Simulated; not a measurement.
# CaGaSnH: energy and stress against strain

This session takes CaGaSnH and sets out to see how energy and stress answer to the strain pattern (1, -1, 0, 0, 0, 0).

Program: an electronic-structure code. Level of theory: DFT PBEsol, scalar-relativistic, plane waves, PAW. These are calculated values, not measurements.

### 1 The system as given

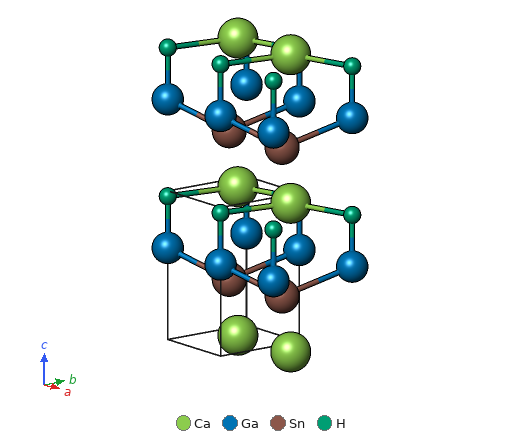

Start, viewed slightly off an axis; calcium green, gallium blue, tin brown, hydrogen teal. 2×1×2 cells are drawn. Atoms on the faces are drawn again on the opposite ones.

As a file:

```cif
data_structure
_symmetry_space_group_name_H-M 'P3m1'
_symmetry_Int_Tables_number 156
_cell_length_a 4.3852
_cell_length_b 4.3852
_cell_length_c 4.9679
_cell_angle_alpha 90.000
_cell_angle_beta 90.000
_cell_angle_gamma 120.000
_cell_volume 82.73
loop_
_atom_site_label
_atom_site_type_symbol
_atom_site_symmetry_multiplicity
_atom_site_Wyckoff_symbol
_atom_site_fract_x
_atom_site_fract_y
_atom_site_fract_z
_atom_site_occupancy
Ca1 Ca 1 b 0.33333 0.66667 0.00000 1
Ga1 Ga 1 a 0.00000 0.00000 0.61640 1
Sn1 Sn 1 c 0.66667 0.33333 0.44650 1
H1 H 1 a 0.00000 0.00000 0.96400 1
```

No relaxation comes first: the listed cell is the starting point.

### 2 Zero of energy

The reference gives a free energy of -11504.0072 eV, pressure -2.26 GPa, largest force 0.090 eV/Å and gap on the mesh 0.19 eV. It was computed beforehand with the settings of the runs below.

### 3 Setting up energy and stress against strain

The cell is strained by ε times the Voigt pattern (1, -1, 0, 0, 0, 0) (xx, yy, zz, yz, xz, xy; engineering shear), with fractional coordinates fixed (clamped ions). The stress on the pattern is the sum of the stress components weighted by it, tension positive.

### 4 Point ε = -0.1000

input.yaml reads:

```yaml
crystal:
  lattice:
    - [3.946678207, 0.0, 0.0]
    - [-1.9733391035, 4.1774621629, 0.0]
    - [0.0, 0.0, 4.9679]
  atoms:
    - { symbol: Ca, position: [0.3333333333, 0.6666666667, 0.0] }
    - { symbol: Ga, position: [0.0, 0.0, 0.6164] }
    - { symbol: Sn, position: [0.6666666667, 0.3333333333, 0.4465] }
    - { symbol: H, position: [0.0, 0.0, 0.964] }
basis:
  ecutwfc: 420
kpoints:
  mp_grid: { grid: [12, 12, 8] }
hamiltonian:
  xc: pbesol
scf:
  occupations: { method: gaussian, width: 0.03 }
output:
  forces: true
  stress: true
  eigenvalues: true
```

Started as:

```bash
$ dft run input.yaml --threads 1 --pin off --max-ram 2560MiB --backend cpu --events-out ev --progress --plain --runs-dir out
```

Output:

```text
Warning: RAYON_NUM_THREADS=1 ignored (pool sized by the plan → 1); use --threads N
Engine: dft, aarch64-unknown-linux-gnu
Pseudopotentials: kind: paw
Pseudopotential: Ca, paw, valence charge 10, recommended cutoff 420 eV (normal), Ca.paw
Pseudopotential: Ga, paw, valence charge 13, recommended cutoff 420 eV (normal), Ga.paw
Pseudopotential: Sn, paw, valence charge 14, recommended cutoff 420 eV (normal), Sn.paw
Pseudopotential: H, paw, valence charge 1, recommended cutoff 420 eV (normal), H.paw
Functional definition: PBEsol
  exchange = pbesol_x
  correlation = pbesol_c
Crystal: 4 atoms, lattice volume = 81.906 Å³
Basis set: ecut = 420 eV, 1619 PW (Γ), exchange–correlation on 54×64×72 points (8 copies of the dense FFT grid, shifted against one another)
Bands: 23, of which v1, the nominal top of the filled ones, is band 19 counted from 1 (18 counted from 0)
Symmetry: 2 space group operations
Space group: Cm (ITA 8), of the structure as read, at distance tolerance 4.3e-5 Å
k-points: 320 of 1152 (time reversal used)
Non-local potential: Ca, projectors of the file, l = 0: 3, l = 1: 2, l = 2: 2
Non-local potential: Ga, projectors of the file, l = 0: 2, l = 1: 2, l = 2: 3, l = 3: 1
Non-local potential: Sn, projectors of the file, l = 0: 2, l = 1: 2, l = 2: 2, l = 3: 2
Non-local potential: H, projectors of the file, l = 0: 2, l = 1: 1
PAW form: soft (Blöchl's): semilocal exchange-correlation on the pseudo side does not see the compensation charge
PAW frozen core: Ca, regenerated for the run's functional, and the local potential with it (the file was generated under x = pbe(κ = 0.804, μ = 0.2195149727645171), c = pbe(β = 0.06672455060314922))
PAW frozen core: Ga, regenerated for the run's functional, and the local potential with it (the file was generated under x = pbe(κ = 0.804, μ = 0.2195149727645171), c = pbe(β = 0.06672455060314922))
PAW frozen core: Sn, regenerated for the run's functional, and the local potential with it (the file was generated under x = pbe(κ = 0.804, μ = 0.2195149727645171), c = pbe(β = 0.06672455060314922))
PAW one-centre angular grid: Ca, 110 points (default); XC on 64 Gauss nodes
PAW one-centre angular grid: Ga, 590 points (default); XC on 64 Gauss nodes
PAW one-centre angular grid: Sn, 590 points (default); XC on 64 Gauss nodes
PAW one-centre angular grid: H, 110 points (default); XC on 64 Gauss nodes
Initial density: superposition of atomic densities (neutral atoms: chi_scale 0, normalization atom), corrected by the library's trained network
Initial wavefunctions: pseudopotential atomic-orbital guess
Functional: x = pbesol(κ = 0.804, μ = 0.12345679012345678), c = pbesol(β = 0.046)
SCF iter   1: F=—  HF=-11503.625158 eV  |F-HF|=—  |Δ(HF+E_count)|=         —  Δρ=4.40e-3  dr2=1.71e-2  ethr=1.77e-3  ⟨swp⟩=8.2  Hψ=40152  notcnv=0
preconditioner: auto → Kerker (q_TF=auto, 2.401 Å⁻¹)  [metal: Δε(μ)=0.005 eV  Ē_g=17.118 eV  σ=0.030 eV  W_gap=0.09  n_scr=20 (ndim 8)  ℏωp=24.6 eV  f_vac=0.000  D(μ)=0.79/eV (n_scr^D=2)]
SCF iter   2: F=—  HF=-11503.621495 eV  |F-HF|=—  |Δ(HF+E_count)|=   3.66e-3  Δρ=2.20e-3  dr2=5.54e-3  ethr=4.51e-5  ⟨swp⟩=2.5  Hψ=14074  notcnv=0  defer=5
SCF iter   3: F=—  HF=-11503.620091 eV  |F-HF|=—  |Δ(HF+E_count)|=   1.40e-3  Δρ=7.63e-4  dr2=7.57e-4  ethr=1.46e-5  ⟨swp⟩=2.2  Hψ=12245  notcnv=0  defer=5
SCF iter   4: F=—  HF=-11503.619804 eV  |F-HF|=—  |Δ(HF+E_count)|=   2.87e-4  Δρ=3.78e-4  dr2=2.10e-4  ethr=1.99e-6  ⟨swp⟩=2.0  Hψ=10459  notcnv=0  defer=5
SCF iter   5: F=—  HF=-11503.619760 eV  |F-HF|=—  |Δ(HF+E_count)|=   4.43e-5  Δρ=1.42e-4  dr2=2.98e-5  ethr=5.53e-7  ⟨swp⟩=2.0  Hψ=10552  notcnv=0  defer=5
SCF iter   6: F=—  HF=-11503.619756 eV  |F-HF|=—  |Δ(HF+E_count)|=   4.20e-6  Δρ=3.71e-5  dr2=2.04e-6  ethr=7.85e-8  ⟨swp⟩=2.8  Hψ=12399  notcnv=0  defer=5
SCF iter   7: F=—  HF=-11503.619755 eV  |F-HF|=—  |Δ(HF+E_count)|=   6.80e-8  Δρ=1.16e-5  dr2=2.02e-7  ethr=5.36e-9  ⟨swp⟩=2.6  Hψ=10967  notcnv=0  defer=5
SCF iter   8: F=-11503.619755 eV  HF=-11503.619755 eV  |F-HF|=2.17e-8  |Δ(HF+E_count)|=   5.04e-8  Δρ=4.53e-6  dr2=3.89e-8  ethr=2.63e-10  ⟨swp⟩=5.3  Hψ=27506  notcnv=0
SCF 1 converged in 8 iterations: F = -11503.619755 eV  dr2 = 3.89e-8
SCF converged after 8 iterations
Free energy (F): -11503.619755 eV
Harris-Foulkes:  -11503.619755 eV  (|F-HF|=2.17e-8)
Internal energy: -11503.619411 eV  (E = F + TS)
E sigma→0 (E₀):  -11503.619583 eV
Entropy (-TS):   -0.000344 eV (-0.086 meV/atom)
Fermi energy:    8.615938 eV
--- Per-component energies (eV) ---
  E_band       = -301.526457
  E_kinetic    = 595.304955
  E_local      = -3883.400584  (includes V_loc(G=0)·N_el)
  E_nonlocal   = 459.425779
  E_hartree    = 1847.245266
  E_xc         = -593.010969
  E_vxc        = -337.720307  (∫ρ·V_xc dr)
  E_paw        = -6850.754686  (= ΣΔE_a)
  E_vpaw       = -829.620841  (= ΣTr[D̂ρ^β])
  E_aug_tail   = -0.001200  (compensation charges beyond the density's cutoff)
  E_ewald      = -3079.694583
  E_core_change = 1.266612  (= ΣΔE_core)
  E_smearing   = -0.000344  (= −TS)
  E_closure    = -0.000000  (closes the sum)
  Σ components = -11503.619755   (vs F -11503.619755, Δ=0.00e0)
--- Forces (eV/Å), atoms counted from 1 ---
  atom   1  Ca     0.00000000    -0.02815102     0.00444538
  atom   2  Ga     0.00000000    -0.60244149     0.12029811
  atom   3  Sn     0.00000000     0.78163745    -0.12037171
  atom   4  H      0.00000000    -0.15104242    -0.00439935
  max |Σ_I F_I| component: 2.76e-5 eV/Å
--- Stress (GPa, compression-positive) ---
        7.565073       0.000000       0.000000
        0.000000      -6.331679      -2.000301
        0.000000      -2.000302      -1.293515
  P = ⅓ Tr σ = -0.0200 GPa (-0.200 kbar)
--- Band table (eV; the first three rows and the last of 320) ---
  k-point 0: bands = ["-33.0540", "-14.1789", "-14.1461", "-14.0874", "-12.6489", "-12.6336", "-12.5669", "-12.5568", "-12.5434", "-6.6304", "-6.5747", "-6.5704", "-6.5396", "-6.5300", "-1.7516", "3.5164", "6.1206", "7.2087", "8.6481", "8.6567", "10.8010", "11.0915", "11.6608"]
  k-point 1: bands = ["-33.0540", "-14.1802", "-14.1460", "-14.0874", "-12.6490", "-12.6338", "-12.5669", "-12.5566", "-12.5431", "-6.6295", "-6.5749", "-6.5705", "-6.5397", "-6.5300", "-1.6867", "3.1602", "6.4272", "7.2940", "8.6906", "8.7269", "10.7032", "11.0147", "11.3654"]
  k-point 2: bands = ["-33.0539", "-14.1834", "-14.1458", "-14.0876", "-12.6492", "-12.6340", "-12.5669", "-12.5561", "-12.5424", "-6.6274", "-6.5752", "-6.5706", "-6.5398", "-6.5300", "-1.5116", "2.4730", "6.9837", "7.5327", "8.6998", "8.9261", "10.4369", "10.9062", "10.9318"]
  k-point 319: bands = ["-33.0487", "-14.1772", "-14.1726", "-14.1490", "-12.6563", "-12.6074", "-12.5663", "-12.5617", "-12.5253", "-6.6159", "-6.6008", "-6.5564", "-6.5405", "-6.5300", "0.7963", "1.9565", "3.8937", "5.5659", "6.5510", "9.8518", "10.1980", "11.3917", "11.5693"]
```

It took 58 s on 1 thread of Arm Neoverse V2, shared host; peak memory 0.71 GiB.

### 5 Point ε = 0.0750

input.yaml: that of step 4 with these lines changed.

```diff
@@ -2,4 +2,4 @@
   lattice:
-    - [3.946678207, 0.0, 0.0]
-    - [-1.9733391035, 4.1774621629, 0.0]
+    - [4.7140878584, 0.0, 0.0]
+    - [-2.3570439292, 3.5128659097, 0.0]
     - [0.0, 0.0, 4.9679]
```

Started as:

```bash
$ dft run input.yaml --threads 1 --pin off --max-ram 2560MiB --backend cpu --events-out ev --progress --plain --runs-dir out
```

Output:

```text
Warning: RAYON_NUM_THREADS=1 ignored (pool sized by the plan → 1); use --threads N
[... 9 set-up lines as earlier in the session ...]
Crystal: 4 atoms, lattice volume = 82.268 Å³
Basis set: ecut = 420 eV, 1609 PW (Γ), exchange–correlation on 64×60×72 points (8 copies of the dense FFT grid, shifted against one another)
Bands: 23, of which v1, the nominal top of the filled ones, is band 19 counted from 1 (18 counted from 0)
[... 2 set-up lines as earlier in the session ...]
k-points: 320 of 1152 (time reversal used)
[... 15 set-up lines as earlier in the session ...]
SCF iter   1: F=—  HF=-11503.777602 eV  |F-HF|=—  |Δ(HF+E_count)|=         —  Δρ=4.49e-3  dr2=1.69e-2  ethr=1.77e-3  ⟨swp⟩=8.2  Hψ=40419  notcnv=0
preconditioner: auto → Kerker (q_TF=auto, 2.399 Å⁻¹)  [metal: Δε(μ)=0.020 eV  Ē_g=17.137 eV  σ=0.030 eV  W_gap=0.34  n_scr=20 (ndim 8)  ℏωp=24.6 eV  f_vac=0.000  D(μ)=0.21/eV (n_scr^D=0)]
SCF iter   2: F=—  HF=-11503.774139 eV  |F-HF|=—  |Δ(HF+E_count)|=   3.46e-3  Δρ=2.31e-3  dr2=5.63e-3  ethr=4.44e-5  ⟨swp⟩=2.5  Hψ=14183  notcnv=0  defer=2
SCF iter   3: F=—  HF=-11503.772906 eV  |F-HF|=—  |Δ(HF+E_count)|=   1.23e-3  Δρ=8.37e-4  dr2=7.90e-4  ethr=1.48e-5  ⟨swp⟩=2.0  Hψ=11844  notcnv=0  defer=2
SCF iter   4: F=—  HF=-11503.772622 eV  |F-HF|=—  |Δ(HF+E_count)|=   2.84e-4  Δρ=3.93e-4  dr2=1.87e-4  ethr=2.08e-6  ⟨swp⟩=2.0  Hψ=10484  notcnv=0  defer=2
SCF iter   5: F=—  HF=-11503.772591 eV  |F-HF|=—  |Δ(HF+E_count)|=   3.12e-5  Δρ=1.44e-4  dr2=2.89e-5  ethr=4.93e-7  ⟨swp⟩=2.0  Hψ=10383  notcnv=0  defer=2
SCF iter   6: F=—  HF=-11503.772590 eV  |F-HF|=—  |Δ(HF+E_count)|=   1.18e-6  Δρ=3.67e-5  dr2=2.36e-6  ethr=7.61e-8  ⟨swp⟩=2.7  Hψ=11839  notcnv=0  defer=2
SCF iter   7: F=—  HF=-11503.772590 eV  |F-HF|=—  |Δ(HF+E_count)|=   1.98e-7  Δρ=1.21e-5  dr2=2.45e-7  ethr=6.20e-9  ⟨swp⟩=2.1  Hψ=9181  notcnv=0  defer=2
SCF iter   8: F=-11503.772589 eV  HF=-11503.772590 eV  |F-HF|=2.97e-8  |Δ(HF+E_count)|=   5.77e-8  Δρ=4.92e-6  dr2=4.69e-8  ethr=2.63e-10  ⟨swp⟩=5.2  Hψ=27763  notcnv=0
SCF 1 converged in 8 iterations: F = -11503.772589 eV  dr2 = 4.69e-8
SCF converged after 8 iterations
Free energy (F): -11503.772589 eV
Harris-Foulkes:  -11503.772590 eV  (|F-HF|=2.97e-8)
Internal energy: -11503.772482 eV  (E = F + TS)
E sigma→0 (E₀):  -11503.772536 eV
Entropy (-TS):   -0.000107 eV (-0.027 meV/atom)
Fermi energy:    8.316747 eV
--- Per-component energies (eV) ---
  E_band       = -303.620270
  E_kinetic    = 594.875194
  E_local      = -3884.760179  (includes V_loc(G=0)·N_el)
  E_nonlocal   = 459.504203
  E_hartree    = 1847.174813
  E_xc         = -592.776828
  E_vxc        = -337.437955  (∫ρ·V_xc dr)
  E_paw        = -6851.055099  (= ΣΔE_a)
  E_vpaw       = -830.144822  (= ΣTr[D̂ρ^β])
  E_aug_tail   = -0.001215  (compensation charges beyond the density's cutoff)
  E_ewald      = -3077.999984
  E_core_change = 1.266612  (= ΣΔE_core)
  E_smearing   = -0.000107  (= −TS)
  E_closure    = -0.000000  (closes the sum)
  Σ components = -11503.772589   (vs F -11503.772589, Δ=0.00e0)
--- Forces (eV/Å), atoms counted from 1 ---
  atom   1  Ca     0.00000000     0.09434325    -0.00365110
  atom   2  Ga     0.00000000     0.82145904     0.08916881
  atom   3  Sn     0.00000000    -0.95055863    -0.06849126
  atom   4  H      0.00000000     0.03474119    -0.01707550
  max |Σ_I F_I| component: 4.91e-5 eV/Å
--- Stress (GPa, compression-positive) ---
       -6.742311       0.000000       0.000000
        0.000000       5.757033       2.574778
        0.000000       2.574780      -1.402398
  P = ⅓ Tr σ = -0.7959 GPa (-7.959 kbar)
--- Band table (eV; the first three rows and the last of 320) ---
  k-point 0: bands = ["-33.1334", "-14.2583", "-14.2144", "-14.1765", "-12.6994", "-12.6760", "-12.6144", "-12.6058", "-12.5950", "-6.6789", "-6.6280", "-6.6145", "-6.5830", "-6.5809", "-1.7594", "3.5233", "6.1297", "7.5852", "8.0507", "9.0883", "10.7477", "11.2297", "11.2936"]
  k-point 1: bands = ["-33.1333", "-14.2596", "-14.2143", "-14.1765", "-12.6994", "-12.6762", "-12.6143", "-12.6057", "-12.5947", "-6.6781", "-6.6280", "-6.6146", "-6.5831", "-6.5809", "-1.6941", "3.1590", "6.4687", "7.6611", "8.1250", "9.1524", "10.4255", "11.1066", "11.2992"]
  k-point 2: bands = ["-33.1333", "-14.2628", "-14.2141", "-14.1767", "-12.6995", "-12.6765", "-12.6140", "-12.6056", "-12.5939", "-6.6760", "-6.6282", "-6.6148", "-6.5833", "-6.5810", "-1.5179", "2.4623", "7.1091", "7.8784", "8.3261", "9.1978", "9.9852", "10.8755", "10.8949"]
  k-point 319: bands = ["-33.1310", "-14.2615", "-14.2371", "-14.2028", "-12.6981", "-12.6691", "-12.6143", "-12.6058", "-12.5864", "-6.6619", "-6.6384", "-6.6058", "-6.5865", "-6.5797", "0.1151", "1.9935", "4.0628", "5.6566", "6.4658", "9.9224", "11.3527", "11.5577", "11.6495"]
```

It took 63 s on 1 thread of Arm Neoverse V2, shared host; peak memory 0.71 GiB.

### 6 At ε = -0.0500

input.yaml: that of step 5 with these lines changed.

```diff
@@ -2,4 +2,4 @@
   lattice:
-    - [4.7140878584, 0.0, 0.0]
-    - [-2.3570439292, 3.5128659097, 0.0]
+    - [4.1659381074, 0.0, 0.0]
+    - [-2.0829690537, 3.9875775192, 0.0]
     - [0.0, 0.0, 4.9679]
@@ -22 +22,5 @@
   eigenvalues: true
+  write_density: true
+  write_potential: true
+  elf: true
+  volumetric_format: npy
```

Started as:

```bash
$ dft run input.yaml --threads 1 --pin off --max-ram 2560MiB --backend cpu --events-out ev --progress --plain --runs-dir out
```

Output:

```text
[... 40 lines left out ...]
SCF 1 converged in 7 iterations: F = -11503.906804 eV  dr2 = 2.82e-8
SCF converged after 7 iterations
Free energy (F): -11503.906804 eV
Harris-Foulkes:  -11503.906804 eV  (|F-HF|=9.97e-10)
Internal energy: -11503.906708 eV  (E = F + TS)
E sigma→0 (E₀):  -11503.906756 eV
Entropy (-TS):   -0.000096 eV (-0.024 meV/atom)
Fermi energy:    8.544548 eV
--- Per-component energies (eV) ---
  E_band       = -304.838666
  E_kinetic    = 594.442137
  E_local      = -3883.632079  (includes V_loc(G=0)·N_el)
  E_nonlocal   = 459.579618
  E_hartree    = 1846.293503
  E_xc         = -592.526772
  E_vxc        = -337.135899  (∫ρ·V_xc dr)
  E_paw        = -6851.361569  (= ΣΔE_a)
  E_vpaw       = -830.681841  (= ΣTr[D̂ρ^β])
  E_aug_tail   = -0.001216  (compensation charges beyond the density's cutoff)
  E_ewald      = -3077.966943
  E_core_change = 1.266612  (= ΣΔE_core)
  E_smearing   = -0.000096  (= −TS)
  E_closure    = -0.000000  (closes the sum)
  Σ components = -11503.906804   (vs F -11503.906804, Δ=0.00e0)
--- Forces (eV/Å), atoms counted from 1 ---
  atom   1  Ca     0.00000000    -0.01470994    -0.02007545
  atom   2  Ga     0.00000000    -0.30347120    -0.00088830
  atom   3  Sn     0.00000000     0.39461796     0.02792210
  atom   4  H      0.00000000    -0.07645134    -0.00692358
  max |Σ_I F_I| component: 3.48e-5 eV/Å
--- Stress (GPa, compression-positive) ---
        2.314190       0.000000       0.000000
        0.000000      -5.450324      -1.022609
        0.000000      -1.022608      -1.853836
  P = ⅓ Tr σ = -1.6633 GPa (-16.633 kbar)
--- Band table (eV; the first three rows and the last of 320) ---
  k-point 0: bands = ["-33.1987", "-14.3233", "-14.2706", "-14.2413", "-12.7086", "-12.6998", "-12.6336", "-12.6294", "-12.6178", "-6.7016", "-6.6440", "-6.6417", "-6.6067", "-6.6037", "-1.7673", "3.5067", "6.1170", "7.4959", "8.1214", "9.1085", "10.9802", "11.0619", "11.3353"]
  k-point 1: bands = ["-33.1986", "-14.3246", "-14.2706", "-14.2413", "-12.7087", "-12.6999", "-12.6335", "-12.6293", "-12.6175", "-6.7007", "-6.6442", "-6.6418", "-6.6068", "-6.6037", "-1.7020", "3.1426", "6.4579", "7.5724", "8.1924", "9.1726", "10.6718", "10.9512", "11.0736"]
  k-point 2: bands = ["-33.1986", "-14.3278", "-14.2704", "-14.2414", "-12.7090", "-12.7002", "-12.6333", "-12.6289", "-12.6168", "-6.6985", "-6.6445", "-6.6420", "-6.6069", "-6.6038", "-1.5256", "2.4460", "7.1043", "7.7885", "8.3937", "9.2019", "10.3850", "10.4640", "10.8359"]
  k-point 319: bands = ["-33.1956", "-14.3249", "-14.2937", "-14.2810", "-12.7115", "-12.6857", "-12.6342", "-12.6296", "-12.6054", "-6.6786", "-6.6659", "-6.6324", "-6.6103", "-6.6008", "0.5379", "1.8890", "3.8565", "5.5087", "6.4143", "9.7929", "10.5215", "11.4186", "11.6246"]
```

Run time: 82 s. Hardware: 1 thread of Arm Neoverse V2, shared host; peak memory 0.7 GiB.

Axes a, b and c in the maps are those of this run's conventional cell (a, b, c = 7.975, 4.166, 4.968 Å).

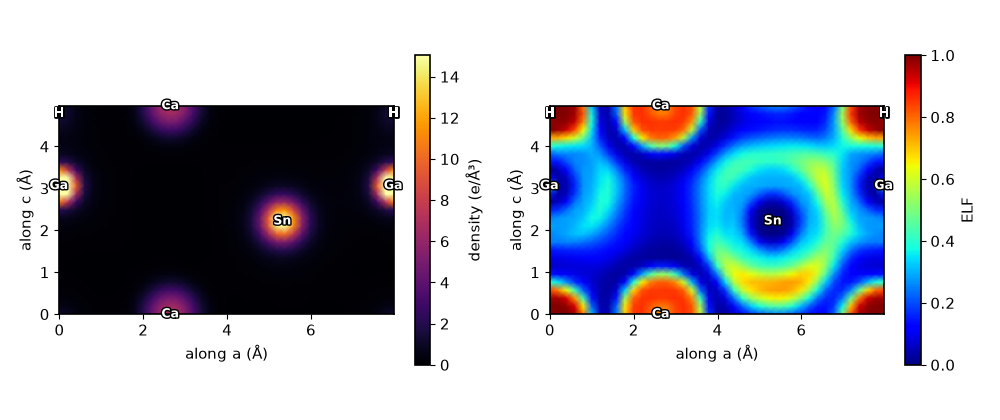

Density (left) and ELF (right) in a lattice plane of the grid's cell (edges 7.98 and 4.97 Å, at 0.000 of the third edge), which holds Ca and Ga and Sn and H. Only atoms in the plane are labelled; the density scale stops at 15.04 e/Å³. Both are smooth fields of the valence electrons: close to the nuclei they are not physical.

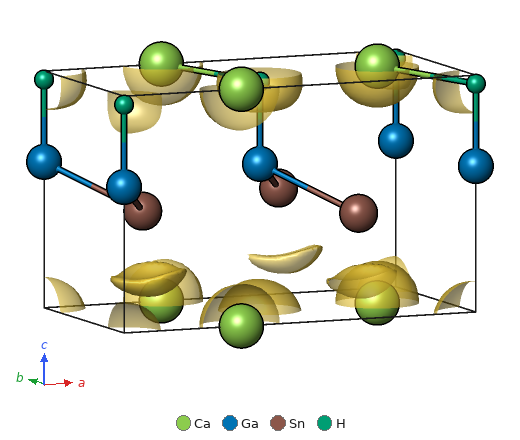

Surface of ELF = 0.68, drawn in one cell.

The highest ELF values outside the cores: 1.00 at H; 0.74 beside Sn, off the lines to its neighbours, 1.5 Å from Sn; 0.62 on the Ga–Sn line, 1.4 Å from Ga.

[end of part 1 of 2]
